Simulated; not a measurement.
# Si3N4 (Fd-3m): band gap by G0W0 on PBE

How far does one-shot GW move the PBE gap of Si3N4 (Fd-3m)?

Method: PBE, then G0W0 on it, plane waves, PAW.

**What was measured.**

- Gap 4.3 ± 0.25 eV: gap from soft X-ray absorption and emission edges; soft X-ray absorption and emission spectroscopy; powder (earlier literature measurement) (quoted in “Photoluminescence and electronic transitions in cubic silicon nitride”, 2016, pmc:4698759).

**1. The structure**

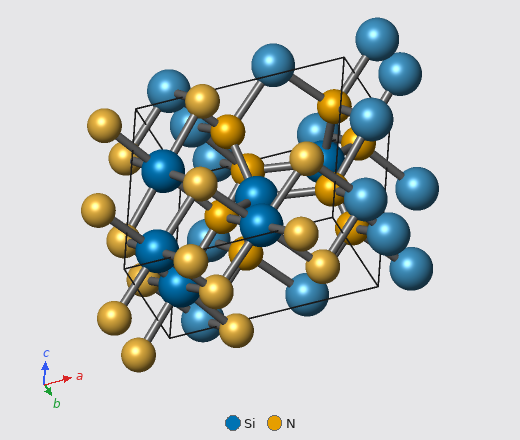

The starting structure, seen from a free direction (silicon blue, nitrogen orange). Some periodic images of atoms are drawn too.

Structure file:

```cif
data_structure
_symmetry_space_group_name_H-M 'Fd-3m:1'
_symmetry_Int_Tables_number 227
_cell_length_a 7.7874
_cell_length_b 7.7874
_cell_length_c 7.7874
_cell_angle_alpha 90.000
_cell_angle_beta 90.000
_cell_angle_gamma 90.000
_cell_volume 472.26
loop_
_atom_site_label
_atom_site_type_symbol
_atom_site_symmetry_multiplicity
_atom_site_Wyckoff_symbol
_atom_site_fract_x
_atom_site_fract_y
_atom_site_fract_z
_atom_site_occupancy
Si1 Si 16 d 0.37500 0.87500 0.12500 1
Si2 Si 8 a 0.25000 0.25000 0.25000 1
N1 N 32 e 0.36756 0.86756 0.36756 1
```

The cell and positions are those that the Materials Project relaxed with its own functionals (PBE, PBE+U or r2SCAN), kept fixed. This is not the form that Si3N4 usually takes at ambient conditions. The default PAW set here is soft_2. Its files were made with PBE.

**2. Bands along the symmetry lines**

Levels along a band path and on the mesh show where this functional puts the band edges.

This step: DFT, PBE, plane waves, PAW.

input.yaml reads:

```yaml
crystal:
  lattice:
    - [0.0, 3.893718, 3.893718]
    - [3.893718, 0.0, 3.893718]
    - [3.893718, 3.893718, 0.0]
  atoms:
    - { symbol: Si, position: [0.125, 0.125, 0.625] }
    - { symbol: Si, position: [0.125, 0.625, 0.125] }
    - { symbol: Si, position: [0.625, 0.125, 0.125] }
    - { symbol: Si, position: [0.125, 0.125, 0.125] }
    - { symbol: Si, position: [0.75, 0.75, 0.75] }
    - { symbol: Si, position: [0.5, 0.5, 0.5] }
    - { symbol: "N", position: [0.367563, 0.367563, 0.367563] }
    - { symbol: "N", position: [0.352689, 0.882437, 0.882437] }
    - { symbol: "N", position: [0.882437, 0.882437, 0.352689] }
    - { symbol: "N", position: [0.882437, 0.352689, 0.882437] }
    - { symbol: "N", position: [0.367563, 0.367563, 0.897311] }
    - { symbol: "N", position: [0.367563, 0.897311, 0.367563] }
    - { symbol: "N", position: [0.882437, 0.882437, 0.882437] }
    - { symbol: "N", position: [0.897311, 0.367563, 0.367563] }
kpoints:
  mp_grid: { grid: [6, 6, 6] }
  band_path:
    path:
      - [[0.0, 0.0, 0.0], [0.5, 0.0, 0.5], [0.625, 0.25, 0.625]]
      - [[0.375, 0.375, 0.75], [0.0, 0.0, 0.0], [0.5, 0.5, 0.5], [0.5, 0.25, 0.75], [0.5, 0.0, 0.5]]
    npoints: 10
hamiltonian:
  xc: pbe
scf:
  occupations: { method: fermi_dirac, width: 0.02 }
  n_extra_bands: 8
output:
  eigenvalues: true
  forces: true
  stress: true
```

On the command line:

```
dft run input.yaml --threads 24 --pin off --max-ram 82944MiB --backend cuda --events-out ev --progress --plain --runs-dir out --devices 1 --max-vram 78GiB
```

Numbers of over 12 decimals in the logs are rounded to 6 here.

The log of the run:

```text
scf.n_extra_bands = 8 over 32 filled bands (N_el = 64.0): the run solves 40 bands
GPUs: using 1 of 1 available (devices: 1).
Engine: dft, aarch64-unknown-linux-gnu
Pseudopotentials: kind: paw
Pseudopotential: Si, paw, valence charge 4, recommended cutoff 420 eV (normal), Si.paw
Pseudopotential: N, paw, valence charge 5, recommended cutoff 420 eV (normal), N.paw
Functional definition: PBE
  parameter kappa = 0.804
  parameter beta = 0.066725
  exchange = pbe_x(kappa = kappa, mu = beta*pi^2/3)
  correlation = pbe_c(beta = beta)
device memory: the entry about to start is reckoned to put 14.9 GiB on a device that reports 182.5 GiB free (of which the cap on the GPU budget leaves the run 78.0 GiB)
GPU FFT provider: cuFFT
GPU libraries: cuBLAS 13.8.1, cuFFT 12.4.0, cuSOLVER 12.3.2
GPU matrix products: emulated (plane waves: as basis.precision tells), large ones in fixed point in workspaces of 1.00 GiB
Crystal: 14 atoms, lattice volume = 118.066 Å³
Basis set: ecut = 420 eV, 2277 PW (Γ), exchange–correlation on 80×80×80 points (8 copies of the dense FFT grid, shifted against one another)
Bands: 40, of which v1, the nominal top of the filled ones, is band 32 counted from 1 (31 counted from 0)
Symmetry: 48 space group operations
Space group: Fd-3m (ITA 227), of the structure as read, at distance tolerance 4.9e-5 Å
k-points: 16 of 216
Non-local potential: Si, projectors of the file, l = 0: 2, l = 1: 2, l = 2: 2
Non-local potential: N, projectors of the file, l = 0: 2, l = 1: 2, l = 2: 1
PAW form: soft (Blöchl's): semilocal exchange-correlation on the pseudo side does not see the compensation charge
PAW one-centre angular grid: Si, 110 points (default); XC on 64 Gauss nodes
PAW one-centre angular grid: N, 110 points (default); XC on 64 Gauss nodes
Initial density: superposition of atomic densities (neutral atoms: chi_scale 0, normalization atom), corrected by the library's trained network
Initial wavefunctions: pseudopotential atomic-orbital guess
GPU buffer pool allocated for 64000 grid points (all kernels)
GPU transforms: local potential and band sums: pruned to the plane-wave sphere, on 40×40×40
Functional: x = pbe(κ = 0.804, μ = 0.219515), c = pbe(β = 0.066725)
SCF iter   1: F=—  HF=-6899.812115 eV  |F-HF|=—  |Δ(HF+E_count)|=         —  Δρ=4.09e-3  dr2=3.47e-2  ethr=1.77e-3  ⟨swp⟩=11.4  Hψ=3596  notcnv=0  defer=1
preconditioner: auto → Resta (q_TF=auto, 2.464 Å⁻¹)  ε∞=5.0  [insulator: Δε(μ)=3.338 eV  Ē_g=13.634 eV  σ=0.020 eV  W_gap=1.00  n_scr=26 (ndim 8)  ℏωp=27.3 eV  f_vac=0.000  D(μ)=0.00/eV (n_scr^D=0)  ε∞_Penn≈5.0]
SCF iter   2: F=—  HF=-6899.801496 eV  |F-HF|=—  |Δ(HF+E_count)|=   1.06e-2  Δρ=1.70e-3  dr2=5.91e-3  ethr=5.42e-5  ⟨swp⟩=3.1  Hψ=1183  notcnv=0  defer=44
SCF iter   3: F=—  HF=-6899.800801 eV  |F-HF|=—  |Δ(HF+E_count)|=   6.95e-4  Δρ=4.58e-4  dr2=1.69e-4  ethr=9.23e-6  ⟨swp⟩=2.2  Hψ=1045  notcnv=0  defer=44
SCF iter   4: F=—  HF=-6899.800824 eV  |F-HF|=—  |Δ(HF+E_count)|=   2.34e-5  Δρ=1.62e-4  dr2=1.94e-5  ethr=2.64e-7  ⟨swp⟩=2.8  Hψ=1169  notcnv=0  defer=44
SCF iter   5: F=—  HF=-6899.800646 eV  |F-HF|=—  |Δ(HF+E_count)|=   1.79e-4  Δρ=1.86e-5  dr2=3.06e-7  ethr=3.02e-8  ⟨swp⟩=2.4  Hψ=1134  notcnv=0  defer=44
SCF iter   6: F=-6899.800646 eV  HF=-6899.800646 eV  |F-HF|=4.01e-9  |Δ(HF+E_count)|=   2.72e-7  Δρ=3.52e-6  dr2=1.33e-8  ethr=1.56e-10  ⟨swp⟩=11.4  Hψ=2937  notcnv=0
SCF 1 converged in 6 iterations: F = -6899.800646 eV  dr2 = 1.33e-8
  greatest PAW one-centre occupation: 0.789 electrons in one spin orbital (limit 2), on the N atom at site 10 (counted from 0), in its partial waves of l = 0
device memory: the entry about to start is reckoned to put 3.8 GiB on a device that reports 182.5 GiB free (of which the cap on the GPU budget leaves the run 78.0 GiB)
NSCF: frozen V_eff on 62 k-points, pencils in batches of 32, up to order 176
SCF converged after 6 iterations
Free energy (F): -6899.800646 eV
Harris-Foulkes:  -6899.800646 eV  (|F-HF|=4.01e-9)
Internal energy: -6899.800646 eV  (E = F + TS)
E sigma→0 (E₀):  -6899.800646 eV
Fermi energy:    12.666844 eV
--- Per-component energies (eV) ---
  E_band       = 271.256430
  E_kinetic    = 1360.510944
  E_local      = -1483.272236  (includes V_loc(G=0)·N_el)
  E_nonlocal   = 501.702054
  E_hartree    = 491.729702
  E_xc         = -831.503458
  E_vxc        = -919.283994  (∫ρ·V_xc dr)
  E_paw        = -4098.127230  (= ΣΔE_a)
  E_vpaw       = -171.857375  (= ΣTr[D̂ρ^β])
  E_aug_tail   = 0.000852  (compensation charges beyond the density's cutoff)
  E_ewald      = -2840.841273
  E_smearing   = -0.000000  (= −TS)
  E_closure    = -0.000000  (closes the sum)
  Σ components = -6899.800646   (vs F -6899.800646, Δ=0.00e0)
--- Forces (eV/Å), atoms counted from 1 ---
  atom   1  Si     0.00000000    -0.00000000    -0.00000000
  atom   2  Si     0.00000000     0.00000000     0.00000000
  atom   3  Si     0.00000000    -0.00000000     0.00000000
  atom   4  Si     0.00000000    -0.00000000    -0.00000000
  atom   5  Si    -0.00000000     0.00000000    -0.00000000
  atom   6  Si     0.00000000     0.00000000     0.00000000
  atom   7  N     -0.00591672    -0.00591672    -0.00591672
  atom   8  N      0.00591672    -0.00591672    -0.00591672
  atom   9  N     -0.00591672    -0.00591672     0.00591672
  atom  10  N     -0.00591672     0.00591672    -0.00591672
  atom  11  N      0.00591672     0.00591672    -0.00591672
  atom  12  N      0.00591672    -0.00591672     0.00591672
  atom  13  N      0.00591672     0.00591672     0.00591672
  atom  14  N     -0.00591672     0.00591672     0.00591672
  max |Σ_I F_I| component: 4.42e-17 eV/Å
--- Stress (GPa, compression-positive) ---
        0.199802      -0.000000       0.000000
        0.000000       0.199802       0.000000
       -0.000000       0.000000       0.199802
  P = ⅓ Tr σ = 0.1998 GPa (1.998 kbar)
--- Band table (eV; the first three rows and the last of 16) ---
  k-point 0: bands = [... 28 lower, 10.8226, 10.9391, 10.9391, 10.9391, 14.3241, 14.3241, 14.3241, 15.8598, ... 4 higher]
  k-point 1: bands = [... 28 lower, 10.5882, 10.6844, 10.8977, 10.8977, 14.7162, 14.8278, 14.8278, 16.3652, ... 4 higher]
  k-point 2: bands = [... 28 lower, 10.4623, 10.4623, 10.7649, 10.7649, 15.4296, 15.8737, 15.8737, 17.4850, ... 4 higher]
  k-point 15: bands = [... 28 lower, 9.7756, 9.7756, 10.3771, 10.3771, 17.6480, 17.6480, 18.0334, 18.0334, ... 4 higher]
```

Wall time 1.1 s (1 × NVIDIA GB200 (shared by 2 runs) with 24 threads of Arm Neoverse V2, shared host); peak memory 1.1 GiB.

Numbers from this step:

```
pressure             : 0.1998 GPa
filled bands         : 32
gap                  : 3.344 eV
valence top at       : k = (0.000, 0.167, -0.167)
conduction bottom at : Γ
least direct gap     : 3.385 eV
```

Over mesh and path the gap is 3.344 eV, from k = (0.000, 0.167, -0.167) to k = Γ. The least direct gap found is 3.385 eV, at k = Γ.

Electronic bands along the path, in eV, zero at the top of the highest nominally filled band:

```
    point  band 29  band 30  band 31  band 32  band 33  band 34  band 35  band 36
        Γ    -0.16    -0.04    -0.04    -0.04     3.34     3.34     3.34     4.88
        X    -1.10    -1.10    -0.43    -0.43     6.63     6.63     6.95     6.95
        U    -1.45    -1.20    -0.96    -0.22     6.19     6.65     6.92     7.13
jump to K    -1.45    -1.20    -0.96    -0.22     6.19     6.65     6.92     7.13
        Γ    -0.16    -0.04    -0.04    -0.04     3.34     3.34     3.34     4.88
        L    -0.47    -0.47    -0.34    -0.34     4.92     5.77     5.77     6.24
        W    -1.05    -1.05    -0.73    -0.73     6.64     6.64     7.15     7.15
        X    -1.10    -1.10    -0.43    -0.43     6.63     6.63     6.95     6.95
```

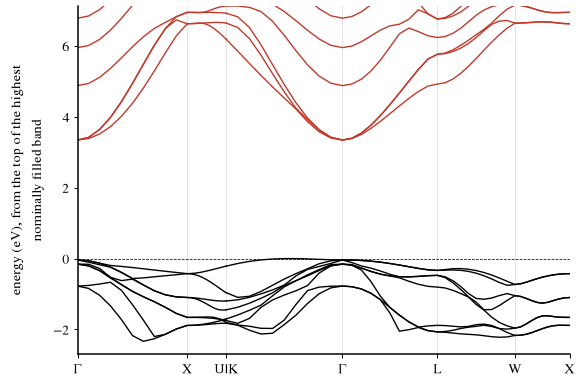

Electronic bands along the path; lines of filled and empty bands in two colours.

**3. The quasiparticle correction**

G0W0 replaces the xc potential by a self-energy built once from the orbitals of the start. Levels are corrected in the window of bands that the input names, at points of the mesh.

This step: G0W0 on PBE, plane waves, PAW.

input.yaml, the sections that differ from step 2:

```yaml
kpoints:
  mp_grid: { grid: [4, 4, 4] }
scf:
  occupations: { method: fixed }
gw:
  n_empty_bands: 542
  ecut_chi: 160.0
  qp_bands: [v4, c4]
  qp_kpoints: band_edges
  screening: { model: contour_deformation }
# crystal, hamiltonian: as in step 2
# output: removed
```

The log of the run:

```text
GPUs: using 1 of 1 available (devices: 1).
[...]
Crystal: 14 atoms, lattice volume = 118.066 Å³
Basis set: ecut = 420 eV, 2277 PW (Γ)
Bands: 46, of which v1, the nominal top of the filled ones, is band 32 counted from 1 (31 counted from 0)
Symmetry: 48 space group operations
[...]
k-points: 8 of 64
[...]
SCF iter   1: F=—  HF=-6899.811041 eV  |F-HF|=—  |Δ(HF+E_count)|=         —  Δρ=4.05e-3  dr2=3.40e-2  ethr=1.77e-3  ⟨swp⟩=5.0  Hψ=1515  notcnv=0  defer=92
[...]
SCF iter   6: F=-6899.797638 eV  HF=-6899.797638 eV  |F-HF|=6.68e-9  |Δ(HF+E_count)|=   2.91e-7  Δρ=4.17e-6  dr2=1.73e-8  ethr=1.56e-10  ⟨swp⟩=16.5  Hψ=2025  notcnv=0
SCF 1 converged in 6 iterations: F = -6899.797638 eV  dr2 = 1.73e-8
[...]
NSCF: frozen V_eff on 8 k-points
the band table was solved once the SCF had ended and its energy, with any forces and stress, was formed, with the checks that follow a solve (1535 applications of the Hamiltonian). They found nothing against the state; the energy, forces and stress were not computed again (output.eigenvalues in the input reference)
[...]
G₀W₀ screening: q 1/8
[... further progress lines ...]
[...]
SCF converged after 6 iterations
Free energy (F): -6899.797638 eV
[...]
Internal energy: -6899.797638 eV  (E = F + TS)
E sigma→0 (E₀):  -6899.797638 eV
Fermi energy:    10.952125 eV
[...]
0    36     15.8599    -9.3723    -4.6755   -14.8602  0.8296    16.6759    16.6723  root
     1    29     10.4899   -22.0718     3.1166   -18.1059  0.7976     9.6357     9.6406  root
     1    30     10.5363   -21.9565     3.1343   -17.9704  0.7972     9.6796     9.6846  root
     1    31     10.8411   -22.3309     3.0135   -18.5069  0.7993    10.0264    10.0306  root
     1    32     10.8411   -22.3309     3.0135   -18.5069  0.7993    10.0264    10.0306  root
     1    33     15.0673    -8.5513    -4.4185   -13.5789  0.8334    15.6784    15.6765  root
     1    34     15.3235    -8.5549    -4.4122   -13.5674  0.8320    15.9257    15.9238  root
     1    35     15.3235    -8.5549    -4.4122   -13.5674  0.8320    15.9257    15.9238  root
     1    36     16.9454    -9.5742    -4.8520   -15.2916  0.8222    17.8155    17.8108  root
     2    29     10.5063   -22.3391     3.0812   -18.4107  0.7987     9.6543     9.6591  root
     2    30     10.5063   -22.3391     3.0812   -18.4107  0.7987     9.6543     9.6591  root
     2    31     10.6452   -22.0275     3.0656   -18.1359  0.7980     9.8147     9.8193  root
     2    32     10.6452   -22.0275     3.0656   -18.1359  0.7980     9.8147     9.8193  root
     2    33     15.9049    -8.2547    -4.6393   -13.5609  0.8303    16.5743    16.5717  root
     2    34     16.7458    -7.3040    -4.7822   -12.6761  0.8275    17.3379    17.3356  root
     2    35     16.7458    -7.3040    -4.7822   -12.6761  0.8275    17.3379    17.3356  root
     2    36     17.2173    -9.3561    -4.8873   -15.0836  0.8265    18.0620    18.0575  root
     3    29     10.3990   -21.9638     3.1517   -17.9568  0.7969     9.5387     9.5437  root
     3    30     10.4157   -22.2376     3.0927   -18.2832  0.7985     9.5490     9.5540  root
     3    31     10.4157   -22.2376     3.0927   -18.2832  0.7985     9.5490     9.5540  root
     3    32     10.7262   -22.0276     3.0923   -18.1057  0.7977     9.8920     9.8966  root
     3    33     15.3584    -8.3924    -4.4886   -13.4950  0.8326    15.9745    15.9724  root
     3    34     15.9195    -9.0827    -4.4446   -14.1824  0.8270    16.5770    16.5746  root
     3    35     15.9195    -9.0827    -4.4446   -14.1824  0.8270    16.5770    16.5746  root
     3    36     16.9531    -8.9268    -4.8442   -14.6003  0.8260    17.7866    17.7824  root
     4    29      9.9519   -21.8550     3.1957   -17.7504  0.7965     9.0371     9.0431  root
     4    30     10.1409   -21.7409     3.1407   -17.7167  0.7972     9.2520     9.2575  root
     4    31     10.1601   -22.0211     3.1262   -18.0201  0.7974     9.2800     9.2854  root
     4    32     10.7264   -22.1464     3.0598   -18.2667  0.7983     9.9021     9.9066  root
     4    33     16.7663    -8.5536    -4.7407   -14.0159  0.8249    17.4912    17.4879  root
     4    34     17.0416    -7.8070    -4.8280   -13.2850  0.8243    17.6944    17.6916  root
     4    35     17.2861    -8.4452    -4.7731   -13.9204  0.8208    17.9916    17.9882  root
     4    36     17.8548    -8.8204    -4.9455   -14.5900  0.8226    18.6836    18.6789  root
     5    29      9.9079   -21.7894     3.1846   -17.7065  0.7960     9.0038     9.0097  root
     5    30     10.0188   -21.9402     3.2172   -17.8188  0.7961     9.1087     9.1146  root
     5    31     10.1080   -21.5604     3.1366   -17.5350  0.7971     9.2136     9.2192  root
     5    32     10.9521   -22.3436     2.9980   -18.5524  0.7993    10.1550    10.1590  root
     5    33     16.0397    -8.2528    -4.5853   -13.4749  0.8309    16.6788    16.6765  root
     5    34     16.5475    -8.6435    -4.6866   -14.0326  0.8250    17.2530    17.2500  root
     5    35     16.8288    -8.4644    -4.6957   -13.8336  0.8234    17.5053    17.5023  root
[...]
6    33     17.6057    -8.0479    -5.0117   -13.8067  0.8203    18.3570    18.3528  root
     6    34     17.6057    -8.0479    -5.0117   -13.8067  0.8203    18.3570    18.3528  root
     6    35     17.9284    -8.9663    -4.8837   -14.6338  0.8131    18.7170    18.7122  root
     6    36     17.9284    -8.9663    -4.8837   -14.6338  0.8131    18.7170    18.7122  root
     7    29      9.9327   -22.0392     3.1964   -17.9381  0.7965     9.0220     9.0279  root
     7    30      9.9327   -22.0392     3.1964   -17.9381  0.7965     9.0220     9.0279  root
     7    31     10.2488   -21.7393     3.1163   -17.7548  0.7974     9.3753     9.3806  root
     7    32     10.2488   -21.7393     3.1163   -17.7548  0.7974     9.3753     9.3806  root
     7    33     17.6238    -8.0740    -4.8697   -13.6366  0.8189    18.3204    18.3168  root
     7    34     17.6238    -8.0740    -4.8697   -13.6366  0.8189    18.3204    18.3168  root
     7    35     18.1337    -8.3441    -5.0710   -14.2085  0.8152    18.9320    18.9271  root
     7    36     18.1337    -8.3441    -5.0710   -14.2085  0.8152    18.9320    18.9271  root
```

Wall time 6.4 s (1 × NVIDIA GB200 (shared by 2 runs) with 24 threads); peak memory 2 GiB; 17 s of CPU time.

Numbers from this step:

```yaml
bands_summed: 574
rpa_eps_infinity_on_this_mesh_eigenvalues: 5.067, 5.067, 5.067
plane_waves_in_the_screening_matrix: 537
q_points_in_the_mesh: 64
g0w0_gap_over_the_corrected_points: 4.716 eV
k_of_the_valence_top: 0, 0.25, -0.25
k_of_the_conduction_bottom: 0, 0, 0
starting_gap_on_the_mesh: 3.372 eV
z_at_the_valence_top: 0.7993
z_at_the_conduction_bottom: 0.8357
least_direct_g0w0_gap_over_the_corrected_points: 4.738 eV
```

Over all 8 irreducible mesh points the G0W0 gap is 4.716 eV, from k = (0.000, 0.250, -0.250) to k = Γ. The PBE gap of this run on the mesh is 3.372 eV. The two states that bound the G0W0 gap lie that far apart at the start, so the correction of the gap is 4.716 − 3.372 = +1.344 eV. The start of this run differs from the step before in mesh (6×6×6 and 4×4×4).

[end of part 1 of 2]

[Paths, hosts, dates, memory and timing lines, banners, echoed tables and standing remarks are left out of the program output.]

[Logs are printed without paths, hosts, clocks, repeated set-up lines and the standing remarks that a program may print on its own settings, such as how far it seeks lower states.]

[Runs of the session that timed out or met a known fault of the program may be left out.]

[Cells called generated may have been cut or substituted from an entry of the Crystallography Open Database or the Materials Project.]

[Hosts, paths, dates, database ids (printed as entryN), source tags and the programs' standing remarks are cut or masked in the printed files.]

[Where an RPA ε∞ is given, it is that of the G0W0 mesh and is not shown converged in it. Names of k-points follow the symmetry that the program found, which can be lower than the space group named. Band edges on a path are those of the sampled points; other points can move an edge, and change direct to indirect where valleys lie close.]

[Hybrid gaps are those of their k-mesh and are not shown converged in it.]
